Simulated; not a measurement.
# Geometry relaxation of LiHfO2 (part 1 of 3)

LiHfO2 (Amm2, 4 atoms in the cell), computed with DFT PBE, scalar-relativistic, plane waves, PAW, no spin polarisation.

The structure was made by a generator, so it may or may not be a known phase.

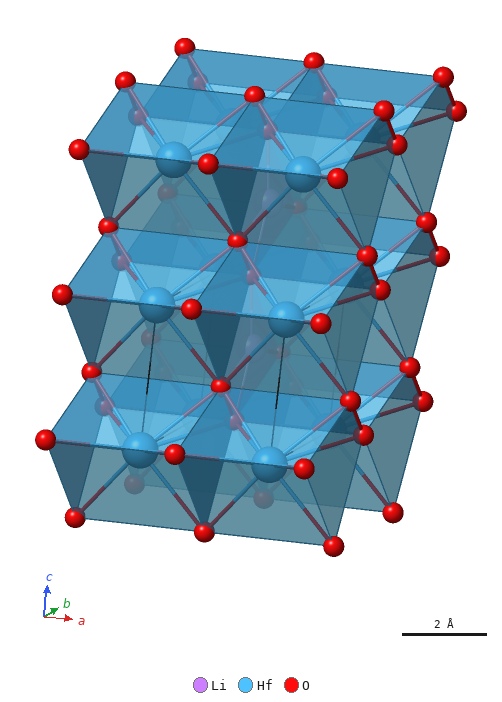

Figure 1. The structure as given in the input (polyhedral view of the cell of the calculation, repeated 1 × 1 × 2, seen slightly off an axis; polyhedra are completed across the faces of the cell).

**Key numbers**

| quantity | value |
| --- | --- |
| outcome | converged |
| space group (tolerance 0.01 Å) | Amm2 (38) → P4/mmm (123) |
| electrons treated | 41 |
| free energy | −17065.2624 eV |
| Fermi energy | 17.285 eV |
| gap on the k-point mesh | none (metallic) |
| pressure | 0.19 GPa |
| final volume | 38.47 Å³ |
| largest force (length of the vector) at the end | 0.001 eV/Å |
| final cell | a = 2.819 Å, b = 3.695 Å, c = 3.695 Å, α = 89.97°, β = 90.00°, γ = 90.00° |
| hardware | 1 thread of Intel Xeon @ 2.50GHz (Skylake/Cascade Lake), 32 GiB of memory available, shared host |
| wall time | 80 s |
| peak memory | 0.44 GiB |

**Notes**

Spin–orbit coupling is left out, which matters for Hf. The cell holds an odd number of electrons but the run has no spin polarisation, so it comes out as a metal.

**Input**
```yaml
crystal:
  lattice:
    - [3.38327138, 0.0, 0.0]
    - [0.0, 2.09445748, 2.79958855]
    - [0.0, -2.09445748, 2.79958855]
  atoms:
    - { symbol: Li, position: [0.5, 0.61053038, 0.61053038] }
    - { symbol: Hf, position: [0.0, 0.00024931, 0.00024931] }
    - { symbol: O, position: [0.5, 0.14810574, 0.4531166] }
    - { symbol: O, position: [0.5, 0.4531166, 0.14810574] }
basis:
  ecutwfc: 420
kpoints:
  mp_grid: { grid: [6, 6, 6] }
hamiltonian:
  xc: pbe
scf:
  occupations: { method: gaussian, width: 0.1 }
  lower_state_search: "off"
output:
  forces: true
  stress: true
  eigenvalues: true
relax:
  adjacent_minimum: "off"
  f_tol: 0.04
  max_steps: 70
  cell: { stress_tol: 0.4 }
```

Run as:
```bash
dft run input.yaml --threads 1 --pin off --max-ram 2560MiB --backend cpu --events-out ev --progress --plain --runs-dir out
```

**Output**
```
Engine: dft, x86_64-unknown-linux-gnu
Pseudopotentials: kind: paw
Pseudopotential: Li, paw, valence charge 3, recommended cutoff 420 eV (normal), Li.paw
Pseudopotential: Hf, paw, valence charge 26, recommended cutoff 420 eV (normal), Hf.paw
Pseudopotential: O, paw, valence charge 6, recommended cutoff 420 eV (normal), O.paw
Functional definition: PBE
  parameter kappa = 0.804
  parameter beta = 0.06672455060314922
  exchange = pbe_x(kappa = kappa, mu = beta*pi^2/3)
  correlation = pbe_c(beta = beta)
Crystal: 4 atoms, lattice volume = 39.676 Å³
Basis set: ecut = 420 eV, 761 PW (Γ), exchange–correlation on 48×48×48 points (8 copies of the dense FFT grid, shifted against one another)
Bands: 25, of which v1, the nominal top of the filled ones, is band 21 counted from 1 (20 counted from 0)
Symmetry: 4 space group operations
Space group: Amm2 (ITA 38), of the structure as read, at distance tolerance 3.4e-5 Å
k-points: 52 of 216 (time reversal used)
Non-local potential: Li, projectors of the file, l = 0: 3, l = 1: 2, l = 2: 1
Non-local potential: Hf, projectors of the file, l = 0: 3, l = 1: 2, l = 2: 2, l = 3: 3
Non-local potential: O, projectors of the file, l = 0: 2, l = 1: 2, l = 2: 1
PAW form: soft (Blöchl's): semilocal exchange-correlation on the pseudo side does not see the compensation charge
PAW one-centre angular grid: Li, 110 points (default); XC on 64 Gauss nodes
PAW one-centre angular grid: Hf, 590 points (default); XC on 64 Gauss nodes
PAW one-centre angular grid: O, 110 points (default); XC on 64 Gauss nodes
Initial density: superposition of atomic densities (neutral atoms: chi_scale 0, normalization atom), corrected by the library's trained network
Initial wavefunctions: pseudopotential atomic-orbital guess
Functional: x = pbe(κ = 0.804, μ = 0.2195149727645171), c = pbe(β = 0.06672455060314922)
SCF iter   1: F=—  HF=-17056.374136 eV  |F-HF|=—  |Δ(HF+E_count)|=         —  Δρ=1.59e-2  dr2=9.32e-2  ethr=1.77e-3  ⟨swp⟩=5.0  Hψ=4681  notcnv=0
preconditioner: auto → Kerker (q_TF=auto, 2.743 Å⁻¹)  [metal: Δε(μ)=0.006 eV  Ē_g=17.322 eV  σ=0.100 eV  W_gap=0.03  n_scr=16 (ndim 8)  ℏωp=35.9 eV  f_vac=0.000  D(μ)=2.00/eV (n_scr^D=22)]
SCF iter   2: F=—  HF=-17056.359263 eV  |F-HF|=—  |Δ(HF+E_count)|=   1.49e-2  Δρ=7.43e-3  dr2=1.66e-2  ethr=2.27e-4  ⟨swp⟩=2.0  Hψ=1843  notcnv=0  defer=6
SCF iter   3: F=—  HF=-17056.357562 eV  |F-HF|=—  |Δ(HF+E_count)|=   1.70e-3  Δρ=3.32e-3  dr2=4.50e-3  ethr=4.04e-5  ⟨swp⟩=1.9  Hψ=1950  notcnv=0  defer=6
SCF iter   4: F=—  HF=-17056.357280 eV  |F-HF|=—  |Δ(HF+E_count)|=   2.82e-4  Δρ=1.13e-3  dr2=5.18e-4  ethr=1.10e-5  ⟨swp⟩=2.0  Hψ=2356  notcnv=0  defer=6
SCF iter   5: F=—  HF=-17056.356954 eV  |F-HF|=—  |Δ(HF+E_count)|=   3.25e-4  Δρ=5.79e-4  dr2=1.14e-4  ethr=1.26e-6  ⟨swp⟩=2.0  Hψ=2355  notcnv=0  defer=6
SCF iter   6: F=—  HF=-17056.356947 eV  |F-HF|=—  |Δ(HF+E_count)|=   7.78e-6  Δρ=1.10e-4  dr2=4.31e-6  ethr=2.79e-7  ⟨swp⟩=2.0  Hψ=2108  notcnv=0  defer=6
SCF iter   7: F=—  HF=-17056.356987 eV  |F-HF|=—  |Δ(HF+E_count)|=   4.05e-5  Δρ=3.25e-5  dr2=3.80e-7  ethr=1.05e-8  ⟨swp⟩=2.0  Hψ=2358  notcnv=0  defer=6
SCF iter   8: F=-17056.356987 eV  HF=-17056.356987 eV  |F-HF|=1.02e-8  |Δ(HF+E_count)|=   1.02e-7  Δρ=7.41e-6  dr2=1.83e-8  ethr=2.44e-10  ⟨swp⟩=6.5  Hψ=5598  notcnv=0
SCF 1 converged in 8 iterations: F = -17056.356987 eV  dr2 = 1.83e-8
  greatest PAW one-centre occupation: 1.000 electrons in one spin orbital (limit 2), on the Li atom at site 0 (counted from 0), in its partial waves of l = 0
relax step   1: F+E_penalty+E_count = -17056.35698708 eV  Δ(F+E_penalty+E_count) = +0.000e0 eV  max|allowed force component| = 9.984e0 eV/Å  Δτ_max = 0.0000 Å  P = +30.339 GPa  Ω = 39.676 Å³  (8 SCF iters, dr2 threshold 1.00e-7 eV, accepted)
Crystal: 4 atoms, lattice volume = 43.307 Å³
Basis set: ecut = 420 eV, 845 PW (Γ), exchange–correlation on 48×48×48 points (8 copies of the dense FFT grid, shifted against one another)
Initial density: handed on by an earlier stage of this run
Initial wavefunctions: those handed on with the density
iter 1 solved again at ethr=2.57e-3 eV; its pass at ethr=3.10e-3 eV (dr2=1.05e0 eV) is discarded
SCF iter   1: F=—  HF=-17057.844270 eV  |F-HF|=—  |Δ(HF+E_count)|=         —  Δρ=4.09e-2  dr2=1.07e0  ethr=2.57e-3  ⟨swp⟩=1.0  Hψ=7392  notcnv=0
preconditioner: auto → Kerker (q_TF=auto, 2.704 Å⁻¹)  [metal: Δε(μ)=0.064 eV  Ē_g=16.776 eV  σ=0.100 eV  W_gap=0.35  n_scr=16 (ndim 8)  ℏωp=34.3 eV  f_vac=0.000  D(μ)=1.58/eV (n_scr^D=16)]
SCF iter   2: F=—  HF=-17057.641231 eV  |F-HF|=—  |Δ(HF+E_count)|=   2.03e-1  Δρ=2.00e-2  dr2=1.59e-1  ethr=2.57e-3  ⟨swp⟩=2.1  Hψ=1752  notcnv=0
SCF iter   3: F=—  HF=-17057.599405 eV  |F-HF|=—  |Δ(HF+E_count)|=   4.18e-2  Δρ=8.21e-3  dr2=5.30e-2  ethr=3.88e-4  ⟨swp⟩=2.0  Hψ=2564  notcnv=0  defer=17
SCF iter   4: F=—  HF=-17057.589163 eV  |F-HF|=—  |Δ(HF+E_count)|=   1.02e-2  Δρ=3.61e-3  dr2=3.84e-3  ethr=1.29e-4  ⟨swp⟩=2.0  Hψ=2238  notcnv=0  defer=17
SCF iter   5: F=—  HF=-17057.588061 eV  |F-HF|=—  |Δ(HF+E_count)|=   1.10e-3  Δρ=1.75e-3  dr2=1.05e-3  ethr=9.38e-6  ⟨swp⟩=2.0  Hψ=1774  notcnv=0  defer=17
SCF iter   6: F=—  HF=-17057.587964 eV  |F-HF|=—  |Δ(HF+E_count)|=   9.71e-5  Δρ=4.71e-4  dr2=1.31e-4  ethr=2.56e-6  ⟨swp⟩=2.7  Hψ=2299  notcnv=0  defer=17
SCF iter   7: F=—  HF=-17057.587902 eV  |F-HF|=—  |Δ(HF+E_count)|=   6.16e-5  Δρ=1.23e-4  dr2=7.27e-6  ethr=3.21e-7  ⟨swp⟩=2.0  Hψ=2079  notcnv=0  defer=18
SCF iter   8: F=—  HF=-17057.587900 eV  |F-HF|=—  |Δ(HF+E_count)|=   2.63e-6  Δρ=4.35e-5  dr2=7.56e-7  ethr=1.77e-8  ⟨swp⟩=2.0  Hψ=2353  notcnv=0  defer=18
SCF iter   9: F=-17057.587900 eV  HF=-17057.587900 eV  |F-HF|=1.80e-8  |Δ(HF+E_count)|=   1.23e-7  Δρ=9.26e-6  dr2=2.58e-8  ethr=9.76e-10  ⟨swp⟩=7.2  Hψ=5774  notcnv=0
SCF 2 converged in 9 iterations: F = -17057.587900 eV  dr2 = 2.58e-8
relax step   2: F+E_penalty+E_count = -17057.58789954 eV  Δ(F+E_penalty+E_count) = -1.231e0 eV  max|allowed force component| = 8.192e0 eV/Å  Δτ_max = 0.0301 Å  P = +11.703 GPa  Ω = 43.307 Å³  energy of the carried Pulay correction = -1.442e-2 eV  (9 SCF iters, dr2 threshold 4.00e-7 eV, accepted)
Crystal: 4 atoms, lattice volume = 44.828 Å³
Basis set: ecut = 420 eV, 881 PW (Γ), exchange–correlation on 48×48×48 points (8 copies of the dense FFT grid, shifted against one another)
SCF iter   1: F=—  HF=-17061.775127 eV  |F-HF|=—  |Δ(HF+E_count)|=         —  Δρ=1.10e-1  dr2=6.44e0  ethr=3.10e-3  ⟨swp⟩=6.1  Hψ=5530  notcnv=0
preconditioner: auto → Kerker (q_TF=auto, 2.688 Å⁻¹)  [metal: Δε(μ)=0.030 eV  Ē_g=16.458 eV  σ=0.100 eV  W_gap=0.17  n_scr=16 (ndim 8)  ℏωp=33.7 eV  f_vac=0.000  D(μ)=2.00/eV (n_scr^D=18)]
SCF iter   2: F=—  HF=-17060.670071 eV  |F-HF|=—  |Δ(HF+E_count)|=    1.11e0  Δρ=5.16e-2  dr2=6.84e-1  ethr=3.10e-3  ⟨swp⟩=2.1  Hψ=2747  notcnv=0  defer=13
SCF iter   3: F=—  HF=-17060.489744 eV  |F-HF|=—  |Δ(HF+E_count)|=   1.80e-1  Δρ=2.62e-2  dr2=2.63e-1  ethr=1.67e-3  ⟨swp⟩=3.0  Hψ=2465  notcnv=0  defer=13
SCF iter   4: F=—  HF=-17060.416107 eV  |F-HF|=—  |Δ(HF+E_count)|=   7.36e-2  Δρ=8.83e-3  dr2=2.49e-2  ethr=6.43e-4  ⟨swp⟩=2.1  Hψ=2318  notcnv=0  defer=13
SCF iter   5: F=—  HF=-17060.404869 eV  |F-HF|=—  |Δ(HF+E_count)|=   1.12e-2  Δρ=3.92e-3  dr2=5.42e-3  ethr=6.07e-5  ⟨swp⟩=2.5  Hψ=2688  notcnv=0  defer=5
SCF iter   6: F=—  HF=-17060.404146 eV  |F-HF|=—  |Δ(HF+E_count)|=   7.23e-4  Δρ=1.42e-3  dr2=1.06e-3  ethr=1.32e-5  ⟨swp⟩=2.1  Hψ=2082  notcnv=0  defer=5
SCF iter   7: F=—  HF=-17060.404047 eV  |F-HF|=—  |Δ(HF+E_count)|=   9.86e-5  Δρ=6.68e-4  dr2=2.09e-4  ethr=2.59e-6  ⟨swp⟩=2.0  Hψ=1633  notcnv=0  defer=5
SCF iter   8: F=—  HF=-17060.404004 eV  |F-HF|=—  |Δ(HF+E_count)|=   4.27e-5  Δρ=1.04e-4  dr2=5.52e-6  ethr=5.10e-7  ⟨swp⟩=2.5  Hψ=2184  notcnv=0  defer=5
SCF iter   9: F=-17060.404004 eV  HF=-17060.404004 eV  |F-HF|=5.00e-8  |Δ(HF+E_count)|=   3.59e-7  Δρ=1.78e-5  dr2=1.75e-7  ethr=9.76e-10  ⟨swp⟩=5.0  Hψ=7060  notcnv=0
SCF 3 converged in 9 iterations: F = -17060.404004 eV  dr2 = 1.75e-7
relax step   3: F+E_penalty+E_count = -17060.40400393 eV  Δ(F+E_penalty+E_count) = -2.816e0 eV  max|allowed force component| = 7.199e0 eV/Å  Δτ_max = 0.1311 Å  P = -5.475 GPa  Ω = 44.828 Å³  energy of the carried Pulay correction = -2.010e-2 eV  (9 SCF iters, dr2 threshold 4.00e-7 eV, accepted)
Crystal: 4 atoms, lattice volume = 44.105 Å³
Basis set: ecut = 420 eV, 861 PW (Γ), exchange–correlation on 48×48×48 points (8 copies of the dense FFT grid, shifted against one another)
iter 1 solved again at ethr=2.63e-3 eV; its pass at ethr=3.10e-3 eV (dr2=1.08e0 eV) is discarded
SCF iter   1: F=—  HF=-17063.569556 eV  |F-HF|=—  |Δ(HF+E_count)|=         —  Δρ=4.73e-2  dr2=1.08e0  ethr=2.63e-3  ⟨swp⟩=1.0  Hψ=7344  notcnv=0
preconditioner: auto → Kerker (q_TF=auto, 2.695 Å⁻¹)  [metal: Δε(μ)=0.059 eV  Ē_g=16.649 eV  σ=0.100 eV  W_gap=0.32  n_scr=18 (ndim 8)  ℏωp=34.0 eV  f_vac=0.000  D(μ)=1.16/eV (n_scr^D=6)]
SCF iter   2: F=—  HF=-17063.351683 eV  |F-HF|=—  |Δ(HF+E_count)|=   2.18e-1  Δρ=2.30e-2  dr2=2.42e-1  ethr=2.63e-3  ⟨swp⟩=2.0  Hψ=1869  notcnv=0
SCF iter   3: F=—  HF=-17063.296095 eV  |F-HF|=—  |Δ(HF+E_count)|=   5.56e-2  Δρ=1.03e-2  dr2=8.60e-2  ethr=5.91e-4  ⟨swp⟩=2.4  Hψ=2531  notcnv=0  defer=12
SCF iter   4: F=—  HF=-17063.273746 eV  |F-HF|=—  |Δ(HF+E_count)|=   2.23e-2  Δρ=4.18e-3  dr2=9.92e-3  ethr=2.10e-4  ⟨swp⟩=2.0  Hψ=2235  notcnv=0  defer=14
SCF iter   5: F=—  HF=-17063.268865 eV  |F-HF|=—  |Δ(HF+E_count)|=   4.88e-3  Δρ=2.86e-3  dr2=2.79e-3  ethr=2.42e-5  ⟨swp⟩=2.6  Hψ=2483  notcnv=0  defer=14
SCF iter   6: F=—  HF=-17063.268708 eV  |F-HF|=—  |Δ(HF+E_count)|=   1.57e-4  Δρ=5.30e-4  dr2=1.51e-4  ethr=6.80e-6  ⟨swp⟩=2.7  Hψ=2199  notcnv=0  defer=14
SCF iter   7: F=—  HF=-17063.268689 eV  |F-HF|=—  |Δ(HF+E_count)|=   1.90e-5  Δρ=1.48e-4  dr2=1.43e-5  ethr=3.67e-7  ⟨swp⟩=2.2  Hψ=2223  notcnv=0  defer=14
SCF iter   8: F=—  HF=-17063.268679 eV  |F-HF|=—  |Δ(HF+E_count)|=   1.07e-5  Δρ=4.42e-5  dr2=1.07e-6  ethr=3.49e-8  ⟨swp⟩=2.2  Hψ=2455  notcnv=0  defer=14
SCF iter   9: F=-17063.268678 eV  HF=-17063.268678 eV  |F-HF|=4.33e-8  |Δ(HF+E_count)|=   9.80e-8  Δρ=1.26e-5  dr2=1.07e-7  ethr=9.76e-10  ⟨swp⟩=7.8  Hψ=6410  notcnv=0
SCF 4 converged in 9 iterations: F = -17063.268678 eV  dr2 = 1.07e-7
relax step   4: F+E_penalty+E_count = -17063.26867845 eV  Δ(F+E_penalty+E_count) = -2.865e0 eV  max|allowed force component| = 1.564e0 eV/Å  Δτ_max = 0.1949 Å  P = -14.570 GPa  Ω = 44.105 Å³  energy of the carried Pulay correction = -1.743e-2 eV  (9 SCF iters, dr2 threshold 4.00e-7 eV, accepted)
Crystal: 4 atoms, lattice volume = 42.152 Å³
Basis set: ecut = 420 eV, 811 PW (Γ), exchange–correlation on 48×48×48 points (8 copies of the dense FFT grid, shifted against one another)
iter 1 solved again at ethr=1.33e-4 eV; its pass at ethr=3.10e-3 eV (dr2=5.43e-2 eV) is discarded
SCF iter   1: F=—  HF=-17064.120371 eV  |F-HF|=—  |Δ(HF+E_count)|=         —  Δρ=1.34e-2  dr2=5.50e-2  ethr=1.33e-4  ⟨swp⟩=1.8  Hψ=8162  notcnv=0
preconditioner: auto → Kerker (q_TF=auto, 2.716 Å⁻¹)  [metal: Δε(μ)=0.023 eV  Ē_g=16.950 eV  σ=0.100 eV  W_gap=0.13  n_scr=18 (ndim 8)  ℏωp=34.8 eV  f_vac=0.000  D(μ)=1.32/eV (n_scr^D=8)]
SCF iter   2: F=—  HF=-17064.111092 eV  |F-HF|=—  |Δ(HF+E_count)|=   9.28e-3  Δρ=7.59e-3  dr2=2.31e-2  ethr=1.33e-4  ⟨swp⟩=1.4  Hψ=1323  notcnv=0
SCF iter   3: F=—  HF=-17064.106356 eV  |F-HF|=—  |Δ(HF+E_count)|=   4.74e-3  Δρ=1.96e-3  dr2=1.25e-3  ethr=5.64e-5  ⟨swp⟩=2.0  Hψ=2496  notcnv=0
SCF iter   4: F=—  HF=-17064.105616 eV  |F-HF|=—  |Δ(HF+E_count)|=   7.40e-4  Δρ=1.22e-3  dr2=5.08e-4  ethr=3.04e-6  ⟨swp⟩=2.6  Hψ=2825  notcnv=0
SCF iter   5: F=—  HF=-17064.105544 eV  |F-HF|=—  |Δ(HF+E_count)|=   7.17e-5  Δρ=4.04e-4  dr2=1.25e-4  ethr=1.24e-6  ⟨swp⟩=2.0  Hψ=2285  notcnv=0
SCF iter   6: F=—  HF=-17064.105403 eV  |F-HF|=—  |Δ(HF+E_count)|=   1.42e-4  Δρ=1.48e-4  dr2=1.35e-5  ethr=3.04e-7  ⟨swp⟩=2.3  Hψ=2244  notcnv=0
SCF iter   7: F=—  HF=-17064.105403 eV  |F-HF|=—  |Δ(HF+E_count)|=   2.79e-7  Δρ=6.54e-5  dr2=1.77e-6  ethr=3.30e-8  ⟨swp⟩=2.0  Hψ=2273  notcnv=0
SCF iter   8: F=—  HF=-17064.105402 eV  |F-HF|=—  |Δ(HF+E_count)|=   2.85e-7  Δρ=4.23e-5  dr2=5.93e-7  ethr=9.76e-10  ⟨swp⟩=7.8  Hψ=7099  notcnv=0
SCF iter   9: F=-17064.105402 eV  HF=-17064.105402 eV  |F-HF|=9.42e-9  |Δ(HF+E_count)|=   1.23e-7  Δρ=7.32e-6  dr2=3.05e-8  ethr=9.76e-10  ⟨swp⟩=5.7  Hψ=6237  notcnv=0
SCF 5 converged in 9 iterations: F = -17064.105402 eV  dr2 = 3.05e-8
relax step   5: F+E_penalty+E_count = -17064.10540210 eV  Δ(F+E_penalty+E_count) = -8.367e-1 eV  max|allowed force component| = 1.832e0 eV/Å  Δτ_max = 0.0557 Å  P = -10.705 GPa  Ω = 42.152 Å³  energy of the carried Pulay correction = -9.974e-3 eV  (9 SCF iters, dr2 threshold 4.00e-7 eV, accepted)
Crystal: 4 atoms, lattice volume = 40.059 Å³
Basis set: ecut = 420 eV, 755 PW (Γ), exchange–correlation on 48×48×48 points (8 copies of the dense FFT grid, shifted against one another)
iter 1 solved again at ethr=2.59e-4 eV; its pass at ethr=3.10e-3 eV (dr2=1.06e-1 eV) is discarded
```
